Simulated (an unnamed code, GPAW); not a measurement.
# Cost against accuracy in the optics of MoS2 (model structure), part 2 of 2

Settings are changed, step by step, from a base run on MoS2 (model structure). The cell was made here by substitution or stacking, whether or not such a phase is known. The cell is first relaxed with the unnamed code.

GPAW 26.7.0; DFT, PBE, plane-wave PAW (GPAW data sets), scalar-relativistic, RPA, optical limit.

So far. Step 3 (Ground state): There is a gap, 1.82 eV on this mesh (points off the mesh can give less), so no carriers' term is needed.

### Step 6. Local-field cutoff, 130 eV (continued)

The Im polarisability per area has structure finer than the step of the table below, so its rows give means over 1 eV, whole bins alone (the curve runs from 0 to 17.5 eV). Peaks (eV: height): base run 9.0: 0.118, 15.4: 0.199, 16.5: 0.243; local-field cutoff, 130 eV 9.0: 0.116, 15.4: 0.202, 16.5: 0.247.

The runs together. Im polarisability per area against photon energy; means over each step:

| photon energy (eV) | base run (Å) | local-field cutoff, 130 eV (Å) |
| --- | --- | --- |
| 1 | 3.1e-4 | 3.1e-4 |
| 2 | 8.5e-4 | 8.4e-4 |
| 3 | 0.00626 | 0.00609 |
| 4 | 0.0139 | 0.0132 |
| 5 | 0.0189 | 0.0187 |
| 6 | 0.0287 | 0.0291 |
| 7 | 0.0485 | 0.0480 |
| 8 | 0.0666 | 0.0650 |
| 9 | 0.0931 | 0.0912 |
| 10 | 0.0792 | 0.0779 |
| 11 | 0.0874 | 0.0873 |
| 12 | 0.106 | 0.107 |
| 13 | 0.122 | 0.123 |
| 14 | 0.131 | 0.132 |
| 15 | 0.169 | 0.170 |
| 16 | 0.195 | 0.198 |

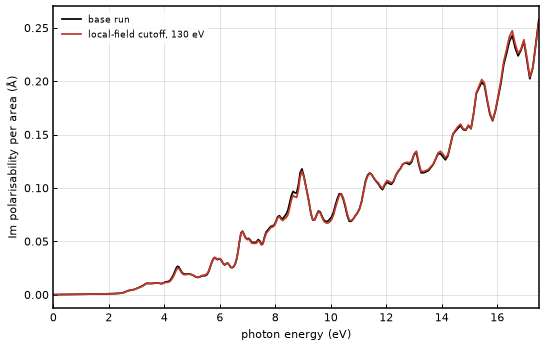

Im polarisability per area against photon energy.

### Step 7. Tetrahedron sum

Tetrahedron integration interpolates energies linearly between mesh points.

df.py reads:

```python
from gpaw.response.df import DielectricFunction

df = DielectricFunction('full.gpw', frequencies={'type': 'nonlinear', 'domega0': 0.03, 'omega2': 8},
                        ecut=50,
                        eta=0.1,
                        nbands=46,
                        truncation='2D',
                        integrationmode='tetrahedron integration',
                        txt='df.txt')
for direction in ['x']:
    df.get_polarizability(xc='RPA', direction=direction, filename=f'df_{direction}.csv')
```

On the command line:

```bash
OMP_NUM_THREADS=1 python df.py
```

Numbers of over 12 decimals in the logs are rounded to 6 here.

What it wrote:

```text
Using integrator: TetrahedronIntegrator
NonLinearFrequencyDescriptor(from 0.000 to 85.358 eV, 526 points)
Nonperiodic BCs:  [False False  True]
Using integrator: TetrahedronIntegrator
NonLinearFrequencyDescriptor(from 0.000 to 85.358 eV, 526 points)
Nonperiodic BCs:  [False False  True]

Calculating chi0 body with:
    Ground state adapter containing:
    Number of spins: 1
    Number of kpoints: 576
    Number of irreducible kpoints: 61
    Number of completely occupied states: 13
    Number of partially occupied states: 13

    Linear response parametrization:
    q_c: [0.0, 0.0, 0.0]
    Number of frequency points: 526
    Planewave cutoff: 50.0
    Number of bands: 46
    Number of planewaves: 125
    Broadening (eta): 0.1

Integrating chi0 body.

Symmetries of q_c:
    Direct symmetries (Uq -> q): 12
    Indirect symmetries (TUq -> q): 12
In total 24 allowed symmetries.

61 groups of equivalent kpoints. 89.409722% reduction.

--- standard output ---
[traceback left out]
ValueError: operands could not be broadcast together with shapes (0,) (3,)
```

The run ended with an error.

The program's message: “ValueError: operands could not be broadcast together with shapes (0,) (3,)”

### Step 8. Broadening, 0.3 eV

Only the lines' width or shape changes, not the transitions.

Edit df.py of step 7 so:

```diff
@@ -4,6 +4,5 @@
                         ecut=50,
-                        eta=0.1,
+                        eta=0.3,
                         nbands=46,
                         truncation='2D',
-                        integrationmode='tetrahedron integration',
                         txt='df.txt')
```

On the command line:

```bash
OMP_NUM_THREADS=1 python df.py
```

What it wrote:

```text
Using integrator: PointIntegrator
NonLinearFrequencyDescriptor(from 0.000 to 85.358 eV, 526 points)
Nonperiodic BCs:  [False False  True]
Using integrator: PointIntegrator
NonLinearFrequencyDescriptor(from 0.000 to 85.358 eV, 526 points)
Nonperiodic BCs:  [False False  True]

Calculating chi0 body with:
    Ground state adapter containing:
    Number of spins: 1
    Number of kpoints: 576
    Number of irreducible kpoints: 61
    Number of completely occupied states: 13
    Number of partially occupied states: 13

    Linear response parametrization:
    q_c: [0.0, 0.0, 0.0]
[...]
Calculating chi0 optical extensions with:
    Ground state adapter containing:
    Number of spins: 1
    Number of kpoints: 576
    Number of irreducible kpoints: 61
    Number of completely occupied states: 13
    Number of partially occupied states: 13

    Linear response parametrization:
    Number of frequency points: 526
    Planewave cutoff: 50.0
    Number of bands: 46
    Number of planewaves: 125
    Broadening (eta): 0.3
Integrating chi0 head and wings.

Symmetries of q_c:
    Direct symmetries (Uq -> q): 12
    Indirect symmetries (TUq -> q): 12
In total 24 allowed symmetries.

61 groups of equivalent kpoints. 89.409722% reduction.

Integral kind: spectral function wings
```

This step gave:

```
static polarisability along x : 6.096 Å
strongest absorbance peak     : 2.980 eV
peak absorbance               : 15.25 %
```

The absorbance of the free sheet has structure finer than the step of the table below, so its rows give means over 1 eV, whole bins alone (the curve runs from 0 to 17.5 eV). Peaks (eV: height): base run 2.9: 21.3, 4.2: 16.2, 6.2: 13.7, 10.9: 13.3; broadening, 0.3 eV 3.0: 15.2, 10.8: 11.7.

The runs together. The absorbance of the free sheet by photon energy; means over each step:

| photon energy (eV) | base run (%) | broadening, 0.3 eV (%) |
| --- | --- | --- |
| 1 | 0.154 | 0.395 |
| 2 | 3.42 | 4.00 |
| 3 | 15.7 | 13.6 |
| 4 | 14.6 | 13.8 |
| 5 | 12.6 | 12.5 |
| 6 | 12.1 | 11.6 |
| 7 | 8.42 | 8.87 |
| 8 | 5.79 | 6.49 |
| 9 | 6.73 | 7.02 |
| 10 | 9.29 | 9.26 |
| 11 | 11.9 | 11.1 |
| 12 | 9.61 | 9.55 |
| 13 | 8.08 | 8.18 |
| 14 | 7.27 | 7.30 |
| 15 | 6.11 | 6.24 |
| 16 | 4.85 | 5.09 |

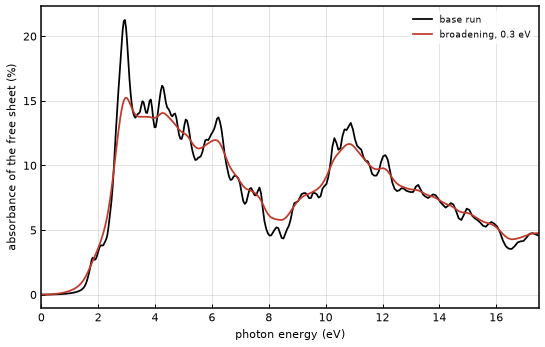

Absorbance of the free sheet against photon energy.

The static polarisability goes from 6.14 to 6.10 Å and the strongest peak goes from 2.92 to 2.98 eV.

### Step 9. Results

```
static polarisability along x : 6.14 Å
strongest absorbance peak     : 2.92 eV
peak absorbance               : 21.3 %
```

In words: The static polarisability changes by under 1 % in “broadening, 0.3 eV”. In the base run the highest peak of the absorbance is 21.3 % of normally incident light, at 2.92 eV (E ∥ x, up to 17 eV). Excitons and phonon-assisted transitions are missing; PBE gaps are as a rule too small, which pulls the onset down and the polarisability up. The sum runs over mesh points, so small or evenly spaced maxima can still be ripples of the mesh. The curves end at 17 eV, about where the summed bands run out. GPAW gives the polarisability directly, with the Coulomb interaction cut off across the sheet. In this version of GPAW the matrix elements of the optical limit are incomplete, which can lower ε − 1 by up to a tenth where first-row anions or d states rule, and shift it by more in d metals. Besides steps told in other documents, this task had 1 step that the program refused or didn't finish; those not told in a step above aren't shown.

[Machine, clock and banner lines and Python warnings are left out of the logs.]

[Logs are printed without paths, hosts, clocks, repeated set-up lines and the standing remarks that a program may print on its own settings, such as how far it seeks lower states.]

[Hosts, paths, dates, database ids (printed as entryN), source tags and the programs' standing remarks are cut or masked in the printed files.]
